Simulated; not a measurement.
# The hydrogen on a lattice site H_S in MgS (F-43m) at charge −1

Wanted: the geometry of H_S at charge −1 in MgS (F-43m), and the states that it brings. We take a cell of 54 host atoms with 1 S taken out and 1 H put in.

Method: plane-wave PAW DFT, r2SCAN; relaxation and single points of a defect supercell at fixed charge in a uniform background.

### 1. The structure

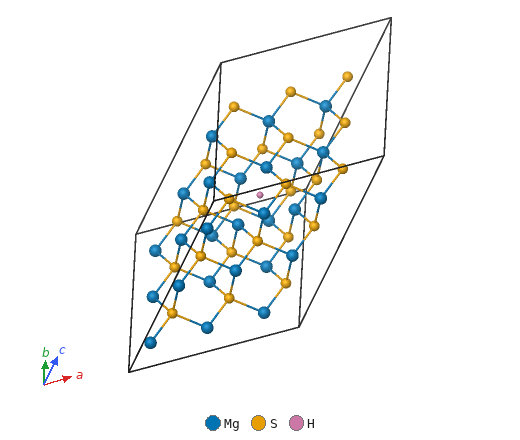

The cell as given, from a free direction (magnesium blue, sulfur orange, hydrogen pink).

The cell holds 54 atoms: 27 Mg, 26 S and 1 H. Its edges and angles: a = 12.014 Å, b = 12.014 Å, c = 12.014 Å, α = 60.0°, β = 60.0°, γ = 60.0°. It derives from MgS (space group F-43m). Nearest the centre at fractional (0.417, 0.417, 0.417): H28 at 0.00 Å, Mg29 at 2.45 Å, Mg45 at 2.45 Å, Mg33 at 2.45 Å, Mg27 at 2.45 Å, S16 at 4.00 Å, S24 at 4.00 Å, S12 at 4.00 Å. The cell carries charge −1.

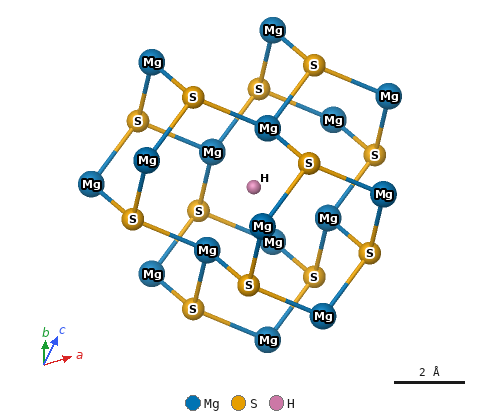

The atoms within 5 Å of the centre.

As a file:

```xyz
54
Lattice="0.0000 8.4952 8.4952 8.4952 0.0000 8.4952 8.4952 8.4952 0.0000" Properties=species:S:1:pos:R:3 pbc="T T T"
Mg    0.0000    0.0000    0.0000
S     1.4159    1.4159    1.4159
Mg    2.8317    2.8317    0.0000
S     4.2476    4.2476    1.4159
Mg    5.6634    5.6634    0.0000
S     7.0793    7.0793    1.4159
Mg    2.8317    0.0000    2.8317
S     4.2476    1.4159    4.2476
Mg    5.6634    2.8317    2.8317
S     7.0793    4.2476    4.2476
Mg    8.4952    5.6634    2.8317
S     9.9110    7.0793    4.2476
Mg    5.6634    0.0000    5.6634
S     7.0793    1.4159    7.0793
Mg    8.4952    2.8317    5.6634
S     9.9110    4.2476    7.0793
Mg   11.3269    5.6634    5.6634
S    12.7427    7.0793    7.0793
Mg    0.0000    2.8317    2.8317
S     1.4159    4.2476    4.2476
Mg    2.8317    5.6634    2.8317
S     4.2476    7.0793    4.2476
Mg    5.6634    8.4952    2.8317
S     7.0793    9.9110    4.2476
Mg    2.8317    2.8317    5.6634
S     4.2476    4.2476    7.0793
Mg    5.6634    5.6634    5.6634
H     7.0793    7.0793    7.0793
Mg    8.4952    8.4952    5.6634
S     9.9110    9.9110    7.0793
Mg    5.6634    2.8317    8.4952
S     7.0793    4.2476    9.9110
Mg    8.4952    5.6634    8.4952
S     9.9110    7.0793    9.9110
Mg   11.3269    8.4952    8.4952
S    12.7427    9.9110    9.9110
Mg    0.0000    5.6634    5.6634
S     1.4159    7.0793    7.0793
Mg    2.8317    8.4952    5.6634
S     4.2476    9.9110    7.0793
Mg    5.6634   11.3269    5.6634
S     7.0793   12.7427    7.0793
Mg    2.8317    5.6634    8.4952
S     4.2476    7.0793    9.9110
Mg    5.6634    8.4952    8.4952
S     7.0793    9.9110    9.9110
Mg    8.4952   11.3269    8.4952
S     9.9110   12.7427    9.9110
Mg    5.6634    5.6634   11.3269
S     7.0793    7.0793   12.7427
Mg    8.4952    8.4952   11.3269
S     9.9110    9.9110   12.7427
Mg   11.3269   11.3269   11.3269
S    12.7427   12.7427   12.7427
```

The host's dielectric constants go in as inputs: 4.14 for the electrons alone, 6.73 with the ions, computed on the host (DFPT, PBEsol, on the r2SCAN cell), and a cell off the functional's own equilibrium shifts the ionic part.

The cell's shortest repeat is 12.0 Å.

### 2. Geometry, r2SCAN

Random displacements of about 0.05 Å break the site symmetry at the start, so that the relaxation can reach a distorted minimum if there is one. Forces are taken at one point at (¼, ¼, ¼). The cell holds 1 electron more than the neutral one, with a uniform background that keeps it neutral on the whole.

File qm1.relax/input.yaml:

```yaml
crystal:
  lattice:
    - [0.0, 2.83172021, 2.83172021]
    - [2.83172021, 0.0, 2.83172021]
    - [2.83172021, 2.83172021, 0.0]
  atoms:
    - { symbol: Mg, position: [0.0, 0.0, 0.0] }
    - { symbol: S, position: [0.25, 0.25, 0.25] }
  supercell: [3, 3, 3]
  defects: [{ substitution: { at: 27, symbol: H } }]
total_charge: -1
basis:
  ecutwfc: 500
  xc_grid: 2
hamiltonian:
  xc: r2scan
  pseudopotentials: { kind: paw, paw: { folder: soft_1 } }
kpoints:
  mp_grid: { grid: [1, 1, 1], shift: [0.25, 0.25, 0.25] }
scf:
  occupations: { method: fixed }
  max_iter: 60
output:
  forces: true
  charged_corrections: { epsilon: 4.14, static_epsilon: 6.73 }
relax:
  f_tol: 0.02
  max_steps: 80
  random_displacement: { amplitude: 0.05, seed: 2352 }
checkpoint:
  write: "../qm1.relax.run"
  compress: false
  write_wavefunctions: true
  write_every: 100000
```

Command:

```sh
dft run input.yaml --threads 4 --pin off --max-ram 15073MiB --backend cpu --events-out ev --progress --plain --runs-dir out
```

Numbers of over 12 decimals in the logs are rounded to 6 here.

The program printed:

```text
[... repeated set-up lines and file paths are left out, and long positions are rounded to six places ...]
Engine: dft, aarch64-unknown-linux-gnu
Pseudopotentials: kind: paw
Pseudopotential: Mg, paw, valence charge 10, recommended cutoff 500 eV (meta_gga), soft_1/Mg.paw
Pseudopotential: S, paw, valence charge 6, recommended cutoff 500 eV (meta_gga), soft_1/S.paw
Pseudopotential: H, paw, valence charge 1, recommended cutoff 500 eV (meta_gga), soft_1/H.paw
Functional definition: r2SCAN
  parameter k0 = 0.174
  parameter k1 = 0.065
  parameter a1 = 4.9479
  exchange = r2scan_x(k0 = k0, k1 = k1, a1 = a1)
  correlation = r2scan_c
Crystal: 54 atoms, lattice volume = 1226.153 Å³
Basis set: ecut = 500 eV, 30923 PW (Γ), exchange–correlation on 180×180×180 points (8 copies of the dense FFT grid, shifted against one another)
Bands: 268, of which v1, the nominal top of the filled ones, is band 214 counted from 1 (213 counted from 0)
Symmetry: 1 space group operations
k-points: 1
Non-local potential: Mg, projectors of the file, l = 0: 3, l = 1: 2, l = 2: 1
Non-local potential: S, projectors of the file, l = 0: 2, l = 1: 2, l = 2: 1
Non-local potential: H, projectors of the file, l = 0: 2, l = 1: 1
PAW form: soft (Blöchl's): semilocal exchange-correlation on the pseudo side does not see the compensation charge
PAW frozen core: Mg, regenerated for the run's functional (the file was generated under x = pbe(κ = 0.804, μ = 0.219515), c = pbe(β = 0.066725))
PAW frozen core: S, regenerated for the run's functional (the file was generated under x = pbe(κ = 0.804, μ = 0.219515), c = pbe(β = 0.066725))
PAW one-centre angular grid: Mg, 302 points (default); XC on 224 Gauss nodes
PAW one-centre angular grid: S, 302 points (default); XC on 160 Gauss nodes
PAW one-centre angular grid: H, 302 points (default); XC on 160 Gauss nodes
Initial density: superposition of atomic densities (chi_scale 0.1, normalization cell, long waves kept (reshape's long-wave potential 0.16 eV rms))
Initial wavefunctions: pseudopotential atomic-orbital guess
Functional: x = r2scan, c = r2scan; τ floored in thin density (d = 2e-4 eV/Å³)
SCF iter   1: F=—  HF=-75652.341942 eV  |F-HF|=—  |Δ(HF+E_count)|=         —  Δρ=3.71e-2  dr2=1.60e1  dr2_τ=3.93e-1  ethr=3.10e-3  ⟨swp⟩=5.0  Hψ=778  notcnv=0  defer=48
preconditioner: auto → Resta (q_TF=auto, 2.289 Å⁻¹)  ε∞=3.7  [insulator: Δε(μ)=0.412 eV  Ē_g=8.176 eV  n_scr=258 (ndim 8)  ℏωp=13.4 eV  f_vac=0.000  ε∞_Penn≈3.7]
SCF iter   2: F=—  HF=-75653.024550 eV  |F-HF|=—  |Δ(HF+E_count)|=   6.83e-1  Δρ=1.97e-2  dr2=4.99e0  dr2_τ=8.79e-2  ethr=3.10e-3  ⟨swp⟩=3.0  Hψ=506  notcnv=0  defer=48
SCF iter   3: F=—  HF=-75654.644133 eV  |F-HF|=—  |Δ(HF+E_count)|=    1.62e0  Δρ=3.69e-3  dr2=2.82e-1  dr2_τ=4.05e-3  ethr=1.17e-3  ⟨swp⟩=4.0  Hψ=311  notcnv=0  defer=51
SCF iter   4: F=—  HF=-75654.724099 eV  |F-HF|=—  |Δ(HF+E_count)|=   8.00e-2  Δρ=1.31e-3  dr2=8.41e-2  dr2_τ=7.63e-4  ethr=6.60e-5  ⟨swp⟩=4.0  Hψ=372  notcnv=0  defer=52
SCF iter   5: F=—  HF=-75654.720882 eV  |F-HF|=—  |Δ(HF+E_count)|=   3.22e-3  Δρ=5.36e-4  dr2=3.50e-3  dr2_τ=6.53e-5  ethr=1.97e-5  ⟨swp⟩=4.0  Hψ=289  notcnv=0  defer=52
SCF iter   6: F=—  HF=-75654.723819 eV  |F-HF|=—  |Δ(HF+E_count)|=   2.94e-3  Δρ=8.94e-5  dr2=1.46e-4  dr2_τ=4.29e-6  ethr=8.18e-7  ⟨swp⟩=2.0  Hψ=376  notcnv=0  defer=52
SCF iter   7: F=-75654.723888 eV  HF=-75654.723886 eV  |F-HF|=2.17e-6  |Δ(HF+E_count)|=   6.71e-5  Δρ=2.10e-5  dr2=7.51e-6  dr2_τ=5.00e-7  ethr=2.34e-9  ⟨swp⟩=3.0  Hψ=1031  notcnv=0
SCF 1 converged in 7 iterations: F = -75654.723888 eV  dr2 = 7.51e-6
  greatest PAW one-centre occupation: 1.000 electrons in one spin orbital (limit 2), on the Mg atom at site 22 (counted from 0), in its partial waves of l = 0
relax step   1: F+E_penalty+E_count = -75654.72388845 eV  Δ(F+E_penalty+E_count) = +0.000e0 eV  max|allowed force component| = 6.815e-1 eV/Å  Δτ_max = 0.0000 Å  (7 SCF iters, dr2 threshold 1.00e-5 eV, accepted)
[... the SCF cycles and remarks between the steps are left out from here to the last step ...]
relax step   2: F+E_penalty+E_count = -75655.42676038 eV  Δ(F+E_penalty+E_count) = -7.029e-1 eV  max|allowed force component| = 6.117e-1 eV/Å  Δτ_max = 0.1949 Å  (6 SCF iters, dr2 threshold 2.90e-5 eV, accepted)
relax step   3: F+E_penalty+E_count = -75655.82230978 eV  Δ(F+E_penalty+E_count) = -3.955e-1 eV  max|allowed force component| = 7.220e-1 eV/Å  Δτ_max = 0.1951 Å  (5 SCF iters, dr2 threshold 2.34e-5 eV, accepted)
relax step   4: F+E_penalty+E_count = -75656.12841333 eV  Δ(F+E_penalty+E_count) = -3.061e-1 eV  max|allowed force component| = 5.069e-1 eV/Å  Δτ_max = 0.1951 Å  (5 SCF iters, dr2 threshold 1.00e-4 eV, accepted)
relax step   5: F+E_penalty+E_count = -75656.45737695 eV  Δ(F+E_penalty+E_count) = -3.290e-1 eV  max|allowed force component| = 3.892e-1 eV/Å  Δτ_max = 0.1951 Å  (5 SCF iters, dr2 threshold 1.00e-4 eV, accepted)
relax step   6: F+E_penalty+E_count = -75656.61042806 eV  Δ(F+E_penalty+E_count) = -1.531e-1 eV  max|allowed force component| = 1.915e-1 eV/Å  Δτ_max = 0.1981 Å  (5 SCF iters, dr2 threshold 7.47e-5 eV, accepted)
relax step   7: F+E_penalty+E_count = -75656.68883825 eV  Δ(F+E_penalty+E_count) = -7.841e-2 eV  max|allowed force component| = 1.849e-1 eV/Å  Δτ_max = 0.1933 Å  (5 SCF iters, dr2 threshold 8.88e-6 eV, accepted)
relax step   8: F+E_penalty+E_count = -75656.78728767 eV  Δ(F+E_penalty+E_count) = -9.845e-2 eV  max|allowed force component| = 2.580e-1 eV/Å  Δτ_max = 0.1976 Å  (5 SCF iters, dr2 threshold 8.27e-6 eV, accepted)
relax step   9: F+E_penalty+E_count = -75656.89710016 eV  Δ(F+E_penalty+E_count) = -1.098e-1 eV  max|allowed force component| = 3.354e-1 eV/Å  Δτ_max = 0.1989 Å  (5 SCF iters, dr2 threshold 6.21e-5 eV, accepted)
relax step  10: F+E_penalty+E_count = -75657.00150124 eV  Δ(F+E_penalty+E_count) = -1.044e-1 eV  max|allowed force component| = 3.500e-1 eV/Å  Δτ_max = 0.1973 Å  (5 SCF iters, dr2 threshold 1.00e-4 eV, accepted)
relax step  11: F+E_penalty+E_count = -75657.09718289 eV  Δ(F+E_penalty+E_count) = -9.568e-2 eV  max|allowed force component| = 3.250e-1 eV/Å  Δτ_max = 0.1957 Å  (5 SCF iters, dr2 threshold 1.00e-4 eV, accepted)
relax step  12: F+E_penalty+E_count = -75657.18898330 eV  Δ(F+E_penalty+E_count) = -9.180e-2 eV  max|allowed force component| = 3.229e-1 eV/Å  Δτ_max = 0.1951 Å  (5 SCF iters, dr2 threshold 9.11e-5 eV, accepted)
relax step  13: F+E_penalty+E_count = -75657.27940698 eV  Δ(F+E_penalty+E_count) = -9.042e-2 eV  max|allowed force component| = 2.803e-1 eV/Å  Δτ_max = 0.1954 Å  (5 SCF iters, dr2 threshold 8.99e-5 eV, accepted)
relax step  14: F+E_penalty+E_count = -75657.36519607 eV  Δ(F+E_penalty+E_count) = -8.579e-2 eV  max|allowed force component| = 2.321e-1 eV/Å  Δτ_max = 0.1902 Å  (5 SCF iters, dr2 threshold 5.92e-5 eV, accepted)
relax step  15: F+E_penalty+E_count = -75657.43922305 eV  Δ(F+E_penalty+E_count) = -7.403e-2 eV  max|allowed force component| = 1.208e-1 eV/Å  Δτ_max = 0.1944 Å  (5 SCF iters, dr2 threshold 3.69e-5 eV, accepted)
relax step  16: F+E_penalty+E_count = -75657.47062842 eV  Δ(F+E_penalty+E_count) = -3.141e-2 eV  max|allowed force component| = 8.320e-2 eV/Å  Δτ_max = 0.2000 Å  (6 SCF iters, dr2 threshold 3.95e-6 eV, accepted)
relax step  17: F+E_penalty+E_count = -75657.46602909 eV  Δ(F+E_penalty+E_count) = +4.599e-3 eV  max|allowed force component| = 1.483e-1 eV/Å  Δτ_max = 0.0603 Å  (5 SCF iters, dr2 threshold 1.88e-6 eV, rejected (line search))
relax step  18: F+E_penalty+E_count = -75657.47536853 eV  Δ(F+E_penalty+E_count) = -4.740e-3 eV  max|allowed force component| = 6.756e-2 eV/Å  Δτ_max = 0.0301 Å  (6 SCF iters, accepted)
relax step  19: F+E_penalty+E_count = -75657.47842876 eV  Δ(F+E_penalty+E_count) = -3.060e-3 eV  max|allowed force component| = 3.866e-2 eV/Å  Δτ_max = 0.0447 Å  (5 SCF iters, dr2 threshold 2.16e-6 eV, accepted)
relax step  20: F+E_penalty+E_count = -75657.47896168 eV  Δ(F+E_penalty+E_count) = -5.329e-4 eV  max|allowed force component| = 2.941e-2 eV/Å  Δτ_max = 0.0335 Å  (5 SCF iters, dr2 threshold 4.89e-7 eV, accepted)
SCF iter   1: F=—  HF=-75657.475347 eV  |F-HF|=—  |Δ(HF+E_count)|=         —  Δρ=4.96e-4  dr2=1.94e-3  dr2_τ=5.90e-3  ethr=4.16e-6  ⟨swp⟩=6.0  Hψ=567  notcnv=0  defer=52
SCF iter   2: F=—  HF=-75657.478727 eV  |F-HF|=—  |Δ(HF+E_count)|=   3.38e-3  Δρ=2.81e-4  dr2=5.80e-4  dr2_τ=3.01e-5  ethr=4.52e-7  ⟨swp⟩=2.0  Hψ=502  notcnv=0  defer=52
SCF iter   3: F=—  HF=-75657.478920 eV  |F-HF|=—  |Δ(HF+E_count)|=   1.93e-4  Δρ=3.34e-5  dr2=1.14e-5  dr2_τ=9.01e-7  ethr=1.35e-7  ⟨swp⟩=2.0  Hψ=435  notcnv=0  defer=50
SCF iter   4: F=—  HF=-75657.479487 eV  |F-HF|=—  |Δ(HF+E_count)|=   5.67e-4  Δρ=1.21e-5  dr2=1.38e-6  dr2_τ=4.31e-8  ethr=2.66e-9  ⟨swp⟩=2.0  Hψ=410  notcnv=0  defer=47
SCF iter   5: F=-75657.479489 eV  HF=-75657.479489 eV  |F-HF|=4.40e-8  |Δ(HF+E_count)|=   1.62e-6  Δρ=2.30e-6  dr2=6.91e-8  dr2_τ=3.96e-9  ethr=2.34e-11  ⟨swp⟩=3.0  Hψ=1023  notcnv=0
SCF 21 converged in 5 iterations: F = -75657.479489 eV  dr2 = 6.91e-8
relax step  21: F+E_penalty+E_count = -75657.47948894 eV  Δ(F+E_penalty+E_count) = -5.273e-4 eV  max|allowed force component| = 1.888e-2 eV/Å  Δτ_max = 0.0165 Å  (5 SCF iters, accepted)
NSCF: frozen V_eff on 1 k-points
the band table was solved once a step of the walk had ended and its energy, with any forces and stress, was formed, with the checks that follow a solve (1313 applications of the Hamiltonian). They found nothing against the state; [...]
iter 1 solved again at ethr=1.62e-11 eV; its pass at ethr=3.10e-3 eV (dr2=6.92e-8 eV) is discarded
SCF iter   1: F=—  HF=-75657.479489 eV  |F-HF|=—  |Δ(HF+E_count)|=         —  Δρ=2.30e-6  dr2=6.91e-8  dr2_τ=3.96e-9  ethr=1.62e-11  ⟨swp⟩=1.0  Hψ=747  notcnv=0
SCF iter   2: F=-75657.479489 eV  HF=-75657.479489 eV  |F-HF|=2.26e-8  |Δ(HF+E_count)|=   3.12e-8  Δρ=1.37e-6  dr2=2.65e-8  dr2_τ=3.74e-10  ethr=1.61e-11  ⟨swp⟩=4.0  Hψ=676  notcnv=0
SCF 22 converged in 2 iterations: F = -75657.479489 eV  dr2 = 2.65e-8
NSCF: frozen V_eff on 1 k-points
the band table was solved once a step of the walk had ended and its energy, with any forces and stress, was formed, with the checks that follow a solve (882 applications of the Hamiltonian). They found nothing against the state; [...]
SCF converged after 2 iterations
Free energy (F): -75657.479489 eV
Harris-Foulkes:  -75657.479489 eV  (|F-HF|=2.26e-8)
Internal energy: -75657.479489 eV  (E = F + TS)
E sigma→0 (E₀):  -75657.479489 eV
Fermi energy:    4.476560 eV
--- Per-component energies (eV) ---
  E_band       = -10519.263903
  E_kinetic    = 4682.914905
  E_local      = -53576.328135  (includes V_loc(G=0)·N_el)
  E_nonlocal   = 6158.604338
  E_hartree    = 18624.701642
  E_xc         = -2900.319152
  E_vxc        = -3344.238261  (∫ρ·V_xc dr)
  E_paw        = -24278.391044  (= ΣΔE_a)
  E_vpaw       = -1864.082678  (= ΣTr[D̂ρ^β])
  E_aug_tail   = -0.000633  (compensation charges beyond the density's cutoff)
  E_vtau       = 174.463083  (kinetic-family band-sum trace: ∫τ·v_τ [+ j·A + Jᵃ·Aᵃ] dr)
  E_ewald      = -24365.099856
  E_core_change = -3.561552  (= ΣΔE_core)
  E_smearing   = -0.000000  (= −TS)
  E_closure    = -0.000000  (closes the sum)
  E_deformation_potential = -10.281317  (in the stress; not in F)
  Σ components = -75657.479489   (vs F -75657.479489, Δ=0.00e0)
--- Forces (eV/Å), atoms counted from 1 ---
  atom   1  Mg    -0.00176202     0.00419956    -0.00142634
  atom   2  S      0.00158034    -0.00258051     0.00109016
  [... 9 atoms left out ...]
  atom  12  S     -0.00066315    -0.00548059    -0.00734202
  [... 3 atoms left out ...]
  atom  16  S     -0.00215492     0.00217739    -0.00692169
  [... 7 atoms left out ...]
  atom  24  S      0.00001437    -0.00777822    -0.00337975
  [... 2 atoms left out ...]
  atom  27  Mg    -0.00804659     0.00251123     0.00242773
  atom  28  H      0.01095845     0.01897610     0.00108320
  atom  29  Mg    -0.00602782     0.00287033    -0.00715222
  atom  30  S     -0.00069877    -0.01042571     0.00107338
  [... 1 atom left out ...]
  atom  32  S      0.00146100    -0.00209664     0.00369036
  atom  33  Mg    -0.00042194    -0.00271287     0.00435404
  [... 11 atoms left out ...]
  atom  45  Mg    -0.00300401    -0.00103056    -0.00114488
  [... 9 atoms left out ...]
  max |Σ_I F_I| component: 8.61e-3 eV/Å
--- Charged-cell corrections in eV (Makov–Payne, q = -1.000 e, ε = 6.730) ---
  F (periodic)     = -75657.479489  (uncorrected; the corrections below are reported, never added to it)
  E_corr1          = +0.288690  (monopole, q²α_M/2εL)
  F Makov-Payne    = -75657.190799  (F + E_corr1; no measured alignment; for a localised charge, not one spread in a band: unchecked)
  no potential alignment in this run, which stands beside a crystal: run the host's input off dft write-host-input, and read the two finished runs by dft place-levels (neither reads a slab, a wire or a sheet, whose cell leaves a vacuum)
--- Band table (eV) ---
  k-point 0: bands = ["-74.0640", "-74.0629", "-74.0193", "-73.9554", [... 260 left out ...] "10.9311", "10.9565", "11.0000", "11.0332"]
--- Relaxed structure (21 steps of the walk, 20 accepted, 0 SCFs on fresh bases) ---
  F+E_penalty+E_count = -75657.47948894 eV   max|allowed force component| = 1.888e-2 eV/Å
  atoms:
    - { symbol: Mg, position: [0.003856, 0.003447, -0.004269] }
    - { symbol: S, position: [0.086143, 0.085793, 0.081438] }
    [... 9 atoms left out ...]
    - { symbol: S, position: [0.081581, 0.426883, 0.753466] }
    [... 3 atoms left out ...]
    - { symbol: S, position: [0.091922, 0.748847, 0.412919] }
    [... 7 atoms left out ...]
    - { symbol: S, position: [0.426408, 0.081146, 0.752644] }
    [... 2 atoms left out ...]
    - { symbol: Mg, position: [0.328919, 0.329423, 0.365440] }
    - { symbol: H, position: [0.268120, 0.272866, 0.561379] }
    - { symbol: Mg, position: [0.331091, 0.331387, 0.638467] }
    - { symbol: S, position: [0.416548, 0.414819, 0.743528] }
    [... 1 atom left out ...]
    - { symbol: S, position: [0.418999, 0.747133, 0.086771] }
    - { symbol: Mg, position: [0.348584, 0.638563, 0.340537] }
    [... 11 atoms left out ...]
    - { symbol: Mg, position: [0.638743, 0.348473, 0.340514] }
    [... 9 atoms left out ...]
```

The job ended after 7 min (4 threads of Arm Neoverse V2, shared host; peak memory 2.8 GiB).

The steps of the relaxation:

```tsv
step	energy less that of the first step (eV)	largest force component (eV/Å)
1	0.0000	0.6815
2	-0.7029	0.6117
3	-1.0984	0.7220
4	-1.4045	0.5069
5	-1.7335	0.3892
6	-1.8865	0.1915
7	-1.9650	0.1849
8	-2.0634	0.2580
9	-2.1732	0.3354
10	-2.2776	0.3500
11	-2.3733	0.3250
12	-2.4651	0.3229
13	-2.5555	0.2803
14	-2.6413	0.2321
15	-2.7153	0.1208
16	-2.7467	0.0832
17	-2.7421	0.1483
18	-2.7515	0.0676
19	-2.7545	0.0387
20	-2.7551	0.0294
21	-2.7556	0.0189
```

Relaxation step 17 was tried and not accepted.

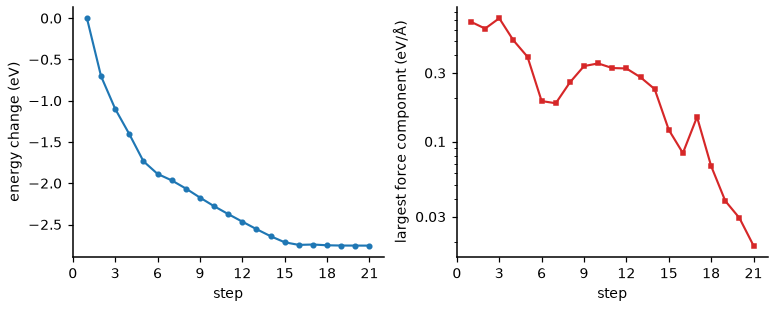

Energy and largest force along the relaxation.

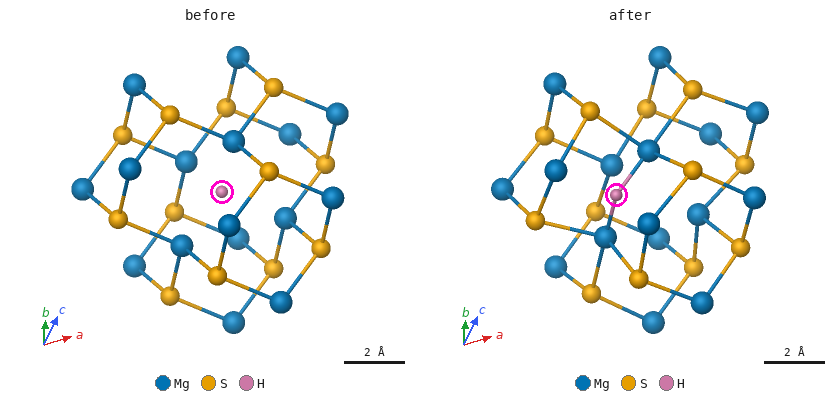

Before and after: the atoms that start within 5 Å of the centre. H28, which moves most, is ringed if it is among them.

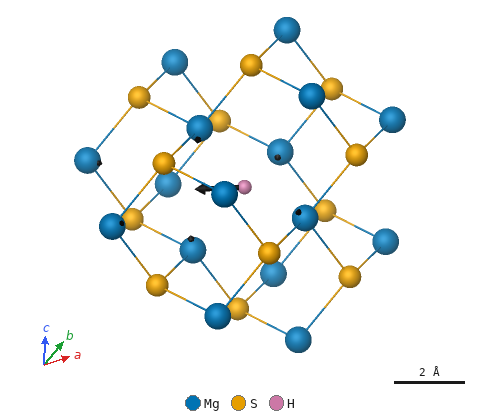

Displacements in the relaxation from the typed sites near the centre, scaled, the mean shift taken out; the longest in the cell stands for 2.48 Å.

The atoms that moved most (Å, from the sites as typed, ahead of the random displacement, the mean shift of all atoms taken out):

```tsv
atom	dx	dy	dz	length
H28	0.009	-0.036	-2.478	2.478
Mg29	-0.255	-0.262	-0.030	0.367
Mg27	0.241	0.232	-0.065	0.340
Mg45	0.191	-0.180	-0.103	0.282
Mg33	-0.176	0.187	-0.104	0.277
Mg11	-0.103	0.103	0.233	0.275
Mg23	0.073	-0.071	0.192	0.217
S12	0.118	0.011	0.078	0.141
```

The largest force component ends at 0.0189 eV/Å, within the tolerance of 0.02 eV/Å. The energy fell by 2.76 eV, counted from the randomly displaced start.

Neighbours of H28 at the end:

```tsv
atom	distance (Å)
Mg27	1.927
Mg29	1.951
Mg11	2.386
Mg23	2.495
S10	2.937
S12	2.954
S22	2.964
S24	2.983
```

[end of part 1 of 2]

[Logs are printed without paths, hosts, clocks, repeated set-up lines and the standing remarks that a program may print on its own settings, such as how far it seeks lower states.]

[Hosts, paths, dates, database ids (printed as entryN), source tags and the programs' standing remarks are cut or masked in the printed files.]

[A defect's name tells the site on which it was built; relaxed atoms can leave that site.]

[For some hosts the program warned that the k-mesh of the response run may be too coarse for force constants and the static dielectric constant; such warnings are not shown here.]
